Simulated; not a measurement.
**MoS2: density, localisation and related maps**

The calculation's input:

```
crystal:
  lattice:
    - [3.169, 0.0, 0.0]
    - [-1.5845, 2.7444345, 0.0]
    - [0.0, 0.0, 12.324]
  atoms:
    - { symbol: Mo, position: [0.33333333, 0.66666667, 0.25] }
    - { symbol: Mo, position: [0.66666667, 0.33333333, 0.75] }
    - { symbol: S, position: [0.33333333, 0.66666667, 0.623] }
    - { symbol: S, position: [0.66666667, 0.33333333, 0.123] }
    - { symbol: S, position: [0.33333333, 0.66666667, 0.8769999999999999] }
    - { symbol: S, position: [0.66666667, 0.33333333, 0.377] }
kpoints:
  mp_grid:
    kspacing: 0.32
hamiltonian:
  xc: pbe
  pseudopotentials:
    kind: paw
scf:
  occupations:
    method: fermi_dirac
    width: 0.05
relax:
  cell:
    fix: [shape]
output:
  write_density: true
  write_potential: true
  volumetric_format: npy
  elf: true
  dos:
    de: 0.1
    method: tetrahedron
    nscf_kmesh:
      kspacing: 0.24
  eigenvalues: true
```

Launched as:

```sh
python vcrelax.py --k-spacing 0.32 --filling fermi_dirac
```

Below, planes, directions and counts refer to the conventional cell (a = 3.20 Å, b = 3.20 Å, c = 12.46 Å, α = 90.00°, β = 90.00°, γ = 120.00°).

The fields are those of the run's last geometry, not of the input's.

Space group P6₃/mmc; computed without spin polarisation.

All numbers below come from an electronic-structure code, DFT PBE, plane waves, PAW.

In a PAW calculation such maps are meaningful between the atoms, not at the nuclei.

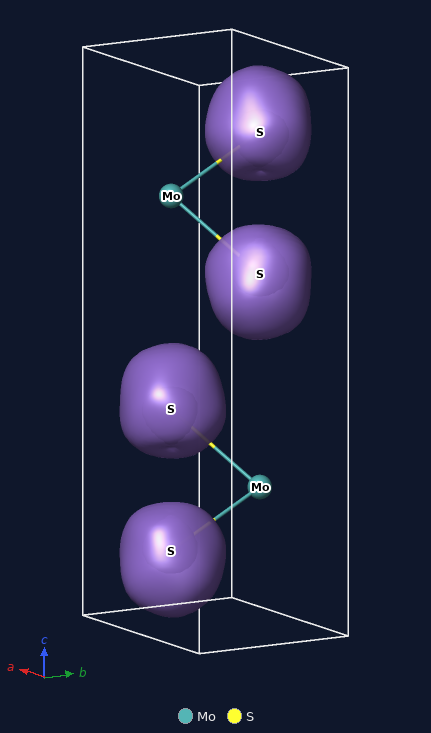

Figure 1. Isosurface of the electron localisation function at 0.7 (purple), seen at an oblique angle. Core shells and regions of very low density are left out. Sticks mark near contacts.

**What do the ELF domains correspond to?**

The ELF exceeds this value in four regions wrapped around S (the valence shell of each), counted in one cell of 6 atoms. Any copies at cell faces, edges or corners count once.


Mo–S (2.41 Å): the ELF peaks at about 0.85 in the valence shell of S, 0.8 Å from its nucleus, and is about 0.45 at the midpoint.

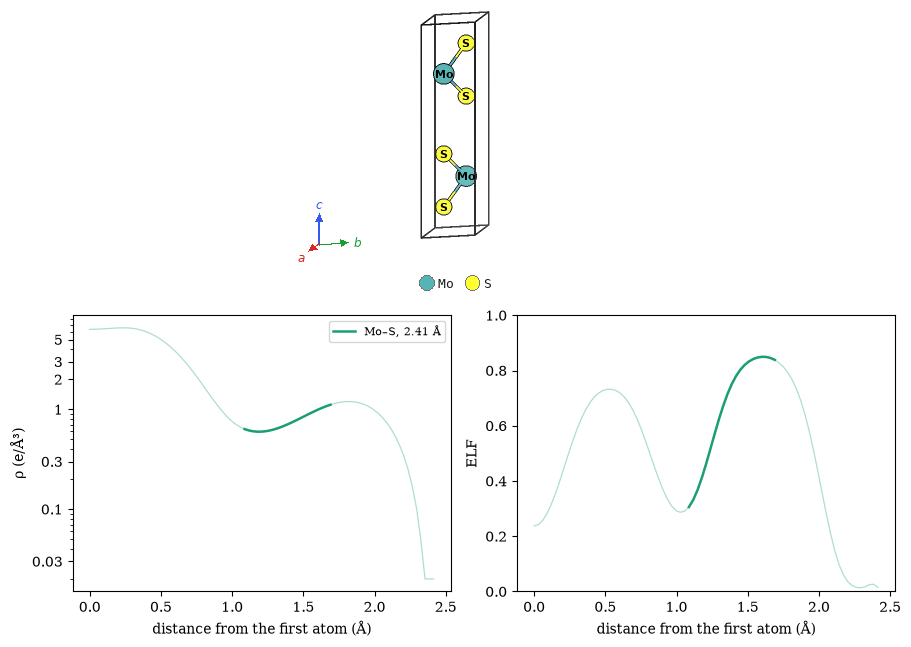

Figure 2. Valence pseudo-density and electron localisation function along straight lines between neighbouring atoms. Thin, pale parts lie inside the atomic spheres. The structure is drawn too.

**What can be read from the curves?**

Mo–S (2.41 Å): ρ at the midpoint is about 0.6 e/Å³; the ELF peaks at about 0.85 in the valence shell of S, 0.8 Å from its nucleus, and is about 0.45 at the midpoint.

The run behind this (6 atoms in its input) needed 21 s (wall time) on one thread of Intel Xeon Platinum 8259CL (Skylake/Cascade Lake). The host was shared, and the program was a development build.
